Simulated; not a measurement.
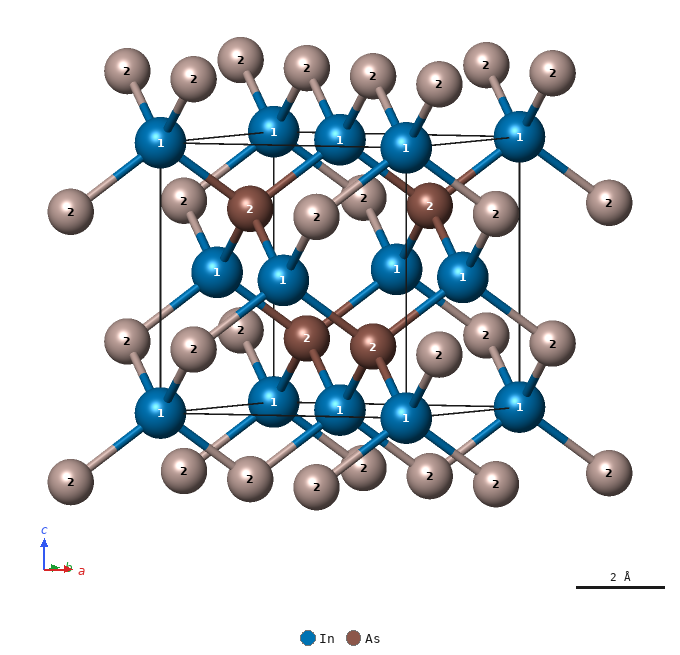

Figure 1. The structure (ball-and-stick view of the cell 4 times as large as that of the calculation, set on its symmetry axes, seen at an oblique angle; neighbours outside the cell are drawn fainter; atoms are numbered from 1 in the order of the input).

Single-point calculation, with input and output: InAs

- system: InAs (2 atoms in the cell)
- method: DFT HSE06, scalar-relativistic, plane waves, PAW, no spin polarisation (unnamed code)

The structure derives from an entry of the Crystallography Open Database. Figures and captions count atoms from 1; the log counts them from 0 in places.

Input:
```yaml
crystal:
  lattice:
    - [0.0, 3.0931634769, 3.0931634769]
    - [3.0931634769, 0.0, 3.0931634769]
    - [3.0931634769, 3.0931634769, 0.0]
  atoms:
    - { symbol: In, position: [0.0, 0.0, 0.0] }
    - { symbol: As, position: [0.25, 0.25, 0.25] }
basis:
  ecutwfc: 420
kpoints:
  mp_grid: { grid: [8, 8, 8] }
  band_path:
    path:
      - [[0.0, 0.0, 0.0], [-0.5, -0.5, 0.0], [-0.375, -0.375, 0.25]]
      - [[-0.375, 0.0, 0.375], [0.0, 0.0, 0.0], [0.0, 0.0, 0.5], [-0.5, -0.25, 0.25], [-0.5, -0.5, 0.0]]
    npoints: 4
hamiltonian:
  xc: hse06
scf:
  occupations: { method: gaussian, width: 0.1 }
output:
  forces: true
  stress: true
  eigenvalues: true
  populations: true
  dos: { projected: true, de: 0.02 }
  bader: false
```

Run as:
```bash
dft run input.yaml --threads 2 --pin off --max-ram 5120MiB --backend cpu --events-out ev --progress --plain --runs-dir out
```

The program's output:
```
Warning: output.stress: scf.convergence.dr2_threshold = 1e-7 eV (the SCF's general default) is looser than the 2e-10 eV advised for a printed stress (1e-10 eV for each atom of the cell: 2). What an SCF threshold leaves in a stress goes as its square root, and in the free energy as the threshold itself, and one threshold admits the most on a small cell: of the crystals measured, under no hybrid functional and no lock of the moments, on runs that ended without the residual-converged pass, on stresses that held no estimate of that error, the worst erred by over 100 MPa in a component at 1e-7 eV an atom and by under 5 at 1e-10. Set scf.convergence.dr2_threshold to 2e-10 eV or tighter. The threshold is an SCF's pass mark: one that does not reach it within its budget of iterations ends unconverged, or closes short of it on a stop that the run arms, and scf.convergence.dr2_threshold's page says what that costs each kind of run
Warning: output.stress: scf.exx.energy_threshold = 1e-6 eV is looser than the 2e-8 eV advised for a stress under a hybrid functional (1e-8 eV for each atom of the cell: 2). Every SCF of the exchange loop can meet its threshold on dr2 while the loop round them stops early: no threshold on dr2 bounds what that leaves in the stress. Set scf.exx.energy_threshold to 2e-8 eV or tighter. The threshold is the loop's pass mark: a loop that does not reach it within its budget of cycles ends unconverged, and scf.exx.energy_threshold's page has the law
Engine: dft, aarch64-unknown-linux-gnu
Pseudopotentials: kind: paw
Pseudopotential: In, paw, valence charge 13, recommended cutoff 420 eV (normal), In.paw
Pseudopotential: As, paw, valence charge 15, recommended cutoff 420 eV (normal), As.paw
Functional definition: HSE06
  parameter a = 0.25
  parameter omega = 0.11/bohr
  exchange = pbe_x - a*pbe_x_sr(omega) + a*exact_x_sr(omega)
  correlation = pbe_c
Crystal: 2 atoms, lattice volume = 59.189 Å³
Basis set: ecut = 420 eV, 1139 PW (Γ), exchange–correlation on 60×60×60 points (8 copies of the dense FFT grid, shifted against one another)
Bands: 18, of which v1, the nominal top of the filled ones, is band 14 counted from 1 (13 counted from 0)
Symmetry: 24 space group operations
Space group: F-43m (ITA 216), of the structure as read, at distance tolerance 3.9e-5 Å
k-points: 29 of 512 (time reversal used)
Non-local potential: In, projectors of the file, l = 0: 2, l = 1: 2, l = 2: 2, l = 3: 2
Non-local potential: As, projectors of the file, l = 0: 2, l = 1: 2, l = 2: 3, l = 3: 1
PAW form: soft (Blöchl's): semilocal exchange-correlation on the pseudo side does not see the compensation charge
PAW frozen core: In, regenerated for the run's functional, and the local potential with it (the file was generated under x = pbe(κ = 0.804, μ = 0.2195149727645171), c = pbe(β = 0.06672455060314922))
PAW frozen core: As, regenerated for the run's functional, and the local potential with it (the file was generated under x = pbe(κ = 0.804, μ = 0.2195149727645171), c = pbe(β = 0.06672455060314922))
PAW one-centre angular grid: In, 590 points (default); XC on 64 Gauss nodes
PAW one-centre angular grid: As, 590 points (default); XC on 64 Gauss nodes
Initial density: superposition of atomic densities (neutral atoms: chi_scale 0, normalization atom), corrected by the library's trained network
Initial wavefunctions: pseudopotential atomic-orbital guess
Functional: x = pbe(κ = 0.804, μ = 0.2195149727645171), c = pbe(β = 0.06672455060314922), warm-up for x = pbe(κ = 0.804, μ = 0.2195149727645171) + 0.25 (exact − pbe) at short range (hse, ω = 0.20786987370883472 Å⁻¹), c = pbe(β = 0.06672455060314922); HSE06 as pw.x's `hse` composes it (authors' and Libxc's form: `xc: wpbeh`)
SCF iter   1: F=—  HF=-10454.469294 eV  |F-HF|=—  |Δ(HF+E_count)|=         —  Δρ=2.60e-3  dr2=9.39e-3  ethr=1.77e-3  ⟨swp⟩=6.6  Hψ=2118  notcnv=0
preconditioner: auto → none  [insulator: Δε(μ)=0.778 eV  Ē_g=14.483 eV  σ=0.100 eV  W_gap=0.68  n_scr=14 (ndim 8)  ℏωp=20.5 eV  f_vac=0.124  D(μ)=0.06/eV (n_scr^D=0)]
iter 2 solved again at ethr=2.11e-6 eV; its pass at ethr=3.35e-5 eV (dr2=5.90e-4 eV) is discarded
SCF iter   2: F=—  HF=-10454.467212 eV  |F-HF|=—  |Δ(HF+E_count)|=   2.08e-3  Δρ=7.65e-4  dr2=6.38e-4  ethr=2.11e-6  ⟨swp⟩=4.0  Hψ=2531  notcnv=0
SCF iter   3: F=—  HF=-10454.467068 eV  |F-HF|=—  |Δ(HF+E_count)|=   1.44e-4  Δρ=2.93e-4  dr2=8.64e-5  ethr=2.11e-6  ⟨swp⟩=3.5  Hψ=1245  notcnv=0
SCF iter   4: F=—  HF=-10454.467136 eV  |F-HF|=—  |Δ(HF+E_count)|=   6.77e-5  Δρ=7.72e-5  dr2=4.15e-6  ethr=3.08e-7  ⟨swp⟩=3.2  Hψ=1129  notcnv=0
SCF iter   5: F=—  HF=-10454.467142 eV  |F-HF|=—  |Δ(HF+E_count)|=   6.53e-6  Δρ=1.88e-5  dr2=1.77e-7  ethr=1.48e-8  ⟨swp⟩=3.9  Hψ=1150  notcnv=0
SCF iter   6: F=—  HF=-10454.467143 eV  |F-HF|=—  |Δ(HF+E_count)|=   5.03e-7  Δρ=6.65e-6  dr2=2.70e-8  ethr=6.34e-10  ⟨swp⟩=4.1  Hψ=1537  notcnv=0
SCF iter   7: F=—  HF=-10454.467143 eV  |F-HF|=—  |Δ(HF+E_count)|=   6.64e-9  Δρ=9.24e-7  dr2=5.04e-10  ethr=9.63e-11  ⟨swp⟩=3.2  Hψ=1160  notcnv=0
SCF iter   8: F=-10454.467143 eV  HF=-10454.467143 eV  |F-HF|=1.86e-10  |Δ(HF+E_count)|=  3.64e-10  Δρ=4.42e-7  dr2=1.66e-10  ethr=1.80e-12  ⟨swp⟩=4.3  Hψ=1717  notcnv=0
SCF 1 converged in 8 iterations: F = -10454.467143 eV  dr2 = 1.66e-10
  greatest PAW one-centre occupation: 0.999 electrons in one spin orbital (limit 2), on the As atom at site 1 (counted from 0), in its partial waves of l = 2
Initial density: handed on by an earlier stage of this run
Initial wavefunctions: those handed on with the density
Functional: x = pbe(κ = 0.804, μ = 0.2195149727645171) + 0.25 (exact − pbe) at short range (hse, ω = 0.20786987370883472 Å⁻¹), c = pbe(β = 0.06672455060314922); HSE06 as pw.x's `hse` composes it (authors' and Libxc's form: `xc: wpbeh`)
Exchange kernel: α = 0.2500, screened, ω = 0.2079 Å⁻¹, Wigner–Seitz truncation, v(0) = 1046.9321 eV·Å³, q-mesh 8×8×8, nearest image of the exchange supercell L = 35.00 Å, pair-density grid 18×18×18, without the augmentation charges, whose exchange is taken in its separable form by FFT convolution over the k-point mesh (sized by the pseudopotential files, 24×24×24 at the most), smooth part of the exact exchange by density-matrix convolution
Frozen-core exchange: fock
iter 1 solved again at ethr=3.44e-5 eV; its pass at ethr=1.00e-1 eV (dr2=9.64e-3 eV) is discarded
SCF iter   1: F=—  HF=-10459.650758 eV  |F-HF|=—  |Δ(HF+E_count)|=         —  Δρ=6.03e-3  dr2=1.18e-2  ethr=3.44e-5  ⟨swp⟩=5.1  Hψ=3100  notcnv=0
preconditioner: auto → none  [insulator: Δε(μ)=1.374 eV  Ē_g=16.425 eV  σ=0.100 eV  W_gap=0.66  n_scr=14 (ndim 8)  ℏωp=20.5 eV  f_vac=0.115  D(μ)=0.07/eV (n_scr^D=0)]
SCF iter   2: F=—  HF=-10459.642536 eV  |F-HF|=—  |Δ(HF+E_count)|=   8.22e-3  Δρ=2.30e-3  dr2=2.43e-3  ethr=3.44e-5  ⟨swp⟩=3.0  Hψ=1361  notcnv=0
SCF iter   3: F=—  HF=-10459.642393 eV  |F-HF|=—  |Δ(HF+E_count)|=   1.43e-4  Δρ=8.46e-4  dr2=1.18e-3  ethr=4.83e-6  ⟨swp⟩=2.4  Hψ=942  notcnv=0
SCF iter   4: F=—  HF=-10459.650546 eV  |F-HF|=—  |Δ(HF+E_count)|=   8.15e-3  Δρ=9.16e-4  dr2=3.00e-4  ethr=6.69e-7  ⟨swp⟩=4.5  Hψ=1782  notcnv=0
SCF iter   5: F=—  HF=-10459.650461 eV  |F-HF|=—  |Δ(HF+E_count)|=   8.45e-5  Δρ=5.16e-5  dr2=2.25e-5  ethr=6.69e-7  ⟨swp⟩=3.0  Hψ=1135  notcnv=0
SCF iter   6: F=-10459.650602 eV  HF=-10459.650604 eV  |F-HF|=2.40e-6  |Δ(HF+E_count)|=   1.43e-4  Δρ=1.10e-4  dr2=5.92e-6  ethr=4.80e-9  ⟨swp⟩=5.0  Hψ=2083  notcnv=0  defer=1
SCF 2 stopped early in 6 iterations: F = -10459.650602 eV  dr2 = 5.92e-6
hybrid outer 1: dexx = +9.426e-3 eV, tail = 6.65e-5 eV
Exchange kernel: α = 0.2500, screened, ω = 0.2079 Å⁻¹, Wigner–Seitz truncation, v(0) = 1046.9321 eV·Å³, q-mesh 8×8×8, nearest image of the exchange supercell L = 35.00 Å, pair-density grid 18×18×18, without the augmentation charges, whose exchange is taken in its separable form by FFT convolution over the k-point mesh (sized by the pseudopotential files, 24×24×24 at the most), smooth part of the exact exchange by density-matrix convolution
Frozen-core exchange: fock
SCF iter   1: F=—  HF=-10459.650768 eV  |F-HF|=—  |Δ(HF+E_count)|=         —  Δρ=4.48e-5  dr2=7.85e-7  ethr=1.19e-6  ⟨swp⟩=4.0  Hψ=1113  notcnv=0
preconditioner: auto → none  [insulator: Δε(μ)=0.121 eV  Ē_g=16.411 eV  σ=0.100 eV  W_gap=0.57  n_scr=14 (ndim 8)  ℏωp=20.5 eV  f_vac=0.115  D(μ)=0.05/eV (n_scr^D=0)]
SCF iter   2: F=—  HF=-10459.650769 eV  |F-HF|=—  |Δ(HF+E_count)|=   9.83e-7  Δρ=2.64e-5  dr2=3.52e-7  ethr=2.31e-9  ⟨swp⟩=4.0  Hψ=1799  notcnv=0
SCF iter   3: F=—  HF=-10459.650768 eV  |F-HF|=—  |Δ(HF+E_count)|=   6.11e-8  Δρ=7.24e-6  dr2=1.49e-7  ethr=7.64e-10  ⟨swp⟩=3.0  Hψ=1151  notcnv=0
SCF iter   4: F=—  HF=-10459.650769 eV  |F-HF|=—  |Δ(HF+E_count)|=   6.65e-7  Δρ=9.52e-6  dr2=5.89e-8  ethr=6.36e-11  ⟨swp⟩=4.9  Hψ=1977  notcnv=0  defer=1
SCF iter   5: F=-10459.650769 eV  HF=-10459.650769 eV  |F-HF|=1.51e-9  |Δ(HF+E_count)|=   1.89e-8  Δρ=1.44e-6  dr2=2.38e-9  ethr=6.36e-11  ⟨swp⟩=3.3  Hψ=1084  notcnv=0
SCF 3 converged in 5 iterations: F = -10459.650769 eV  dr2 = 2.38e-9
  Residual-converged pass: ⟨swp⟩=3.0  Hψ=1260  notcnv=0  max |occ|·‖R‖ = 2.4e-6 eV (tolerance 2.4e-6 eV)  dr2=2.37e-9  dr2_onsite=2.52e-9  max |Δocc| = 5.0e-12
```

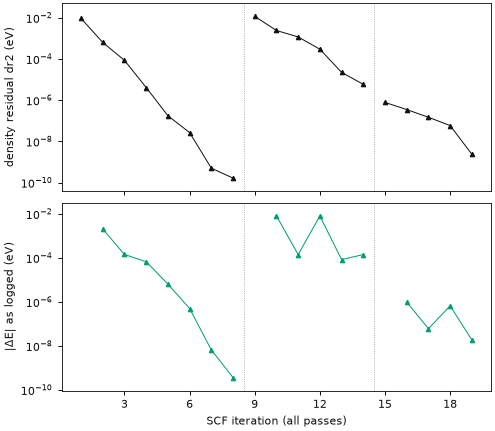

Figure 2. Convergence of the self-consistent field: density residual dr2 and size of the energy change against the SCF iteration. The run starts with a semilocal functional; after that each stretch between dotted lines is one SCF of the hybrid functional between two exact rebuilds of the exchange operator by the outer loop. Early passes are stopped at a loose threshold. The passes take 8, 6 and 5 iterations.

```
hybrid outer 2: dexx = +7.895e-7 eV, tail = 2.88e-8 eV, Δε = 3.73e-3 eV (about 1.52e-4 eV left of the loop's levels)
NSCF: frozen V_eff on 26 k-points
hybrid SCF converged: 2 outer / 11 inner (+8 warm-up), last move |dexx| = 7.90e-7 eV, tail = 2.88e-8 eV
Stability not checked: this state was not tested for a lower state beside it, because the functional holds exact exchange (a hybrid, or Hartree-Fock), whose exchange loop this test does not read (fock_operator; see scf.lower_state_search)
Free energy (F): -10459.650769 eV
Frozen-core exchange: fock
Harris-Foulkes:  -10459.650769 eV  (|F-HF|=1.51e-9)
Internal energy: -10459.650517 eV  (E = F + TS)
E sigma→0 (E₀):  -10459.650643 eV
Entropy (-TS):   -0.000252 eV (-0.126 meV/atom)
Fermi energy:    6.674755 eV
--- Per-component energies (eV) ---
  E_band       = -399.552212
  E_kinetic    = 344.446874
  E_local      = -3367.605648  (includes V_loc(G=0)·N_el)
  E_nonlocal   = -303.664215
  E_hartree    = 1623.223592
  E_xc         = -234.036796
  E_vxc        = -141.892660  (∫ρ·V_xc dr)
  E_exx        = -93.395085  (= α·E_x^exact, valence–valence)
  E_paw        = -5961.996052  (= ΣΔE_a)
  E_vpaw       = 9.505139  (= ΣTr[D̂ρ^β])
  E_aug_tail   = 0.000035  (compensation charges beyond the density's cutoff)
  E_ewald      = -2466.374215
  E_core_change = -0.249015  (= ΣΔE_core)
  E_smearing   = -0.000252  (= −TS)
  E_closure    = 0.000007  (closes the sum)
  Σ components = -10459.650769   (vs F -10459.650769, Δ=1.82e-12)
--- Forces (eV/Å), atoms counted from 1 ---
  atom   1  In     0.00000000    -0.00000000     0.00000000
  atom   2  As    -0.00000000    -0.00000000    -0.00000000
  max |Σ_I F_I| component: 2.34e-16 eV/Å
--- Stress (GPa, compression-positive) ---
       -2.010738      -0.000000      -0.000000
        0.000000      -2.010738       0.000000
       -0.000000       0.000000      -2.010738
  P = ⅓ Tr σ = -2.0107 GPa (-20.107 kbar)
--- Band table (eV; the first three rows and the last of 29) ---
  k-point 0: bands = ["-31.7737", "-31.7737", "-31.7737", "-31.7665", "-31.7665", "-9.4893", "-9.4893", "-9.4893", "-9.3793", "-9.3793", "-5.9960", "6.5865", "6.5865", "6.5865", "6.7080", "11.1984", "11.1984", "11.1984"]
  k-point 1: bands = ["-31.7737", "-31.7737", "-31.7737", "-31.7665", "-31.7665", "-9.5021", "-9.4847", "-9.4847", "-9.3794", "-9.3794", "-5.8405", "4.7120", "6.4030", "6.4030", "8.0424", "11.2945", "11.4751", "11.4751"]
  k-point 2: bands = ["-31.7737", "-31.7736", "-31.7736", "-31.7665", "-31.7665", "-9.5319", "-9.4745", "-9.4745", "-9.3785", "-9.3785", "-5.4141", "2.7951", "6.0312", "6.0312", "8.3170", "11.9137", "11.9137", "12.3561"]
  k-point 28: bands = ["-31.7736", "-31.7736", "-31.7734", "-31.7664", "-31.7663", "-9.6018", "-9.4490", "-9.4293", "-9.3916", "-9.3730", "-4.0256", "0.7080", "3.6593", "3.7864", "11.3975", "11.5261", "12.2559", "13.3660"]
--- Löwdin populations: 2 sites ---
  site symbol       q [e]
     0     In     12.6689
     1     As     15.2941
  spilling = 0.001323 (of n_electrons = 28.000000)
```

File populations.tsv:
```
# site	symbol	l	j	q
# orbitals = lowdin
# n_electrons = 28.000000
# spilling = 0.001323
0	In	0_5S	-	1.059523
0	In	1_5P	-	1.622006
0	In	2_4D	-	9.987327
1	As	0_4S	-	1.530028
1	As	1_4P	-	3.766064
1	As	2_3D	-	9.998005
```

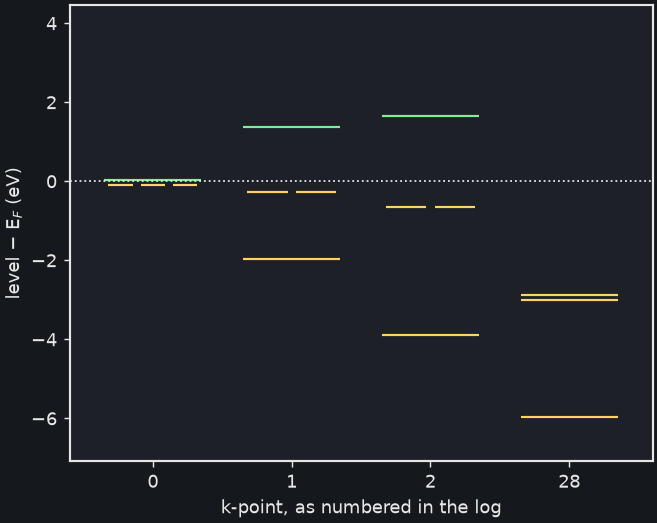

Figure 3. Kohn–Sham levels near the Fermi level (dotted) at the few k-points that the log prints; levels within 0.02 eV of each other stand side by side. Among these points the highest filled and lowest empty levels are 0.12 eV apart, which is the gap on the mesh.

Key numbers:

```json
{"quantity": "outcome", "value": "converged"}
{"quantity": "space group (tolerance 0.01 Å)", "value": "F-43m (216)"}
{"quantity": "electrons treated", "value": "28"}
{"quantity": "free energy", "value": "−10459.6508 eV"}
{"quantity": "Fermi energy", "value": "6.675 eV"}
{"quantity": "gap on the k-point mesh", "value": "0.12 eV"}
{"quantity": "gap on the band path", "value": "0.12 eV"}
{"quantity": "pressure", "value": "−2.01 GPa"}
{"quantity": "largest force (length of the vector)", "value": "under 0.001 eV/Å"}
{"quantity": "hardware", "value": "2 threads of Arm Neoverse V2, 24 GiB of memory available, shared host"}
{"quantity": "wall time", "value": "8.4 min (CPU time 16 min)"}
{"quantity": "peak memory", "value": "4.1 GiB"}
```

Notes:

Warnings of the run: the exchange loop's threshold is looser than advised for the stress; the SCF threshold is looser than advised for the printed stress.
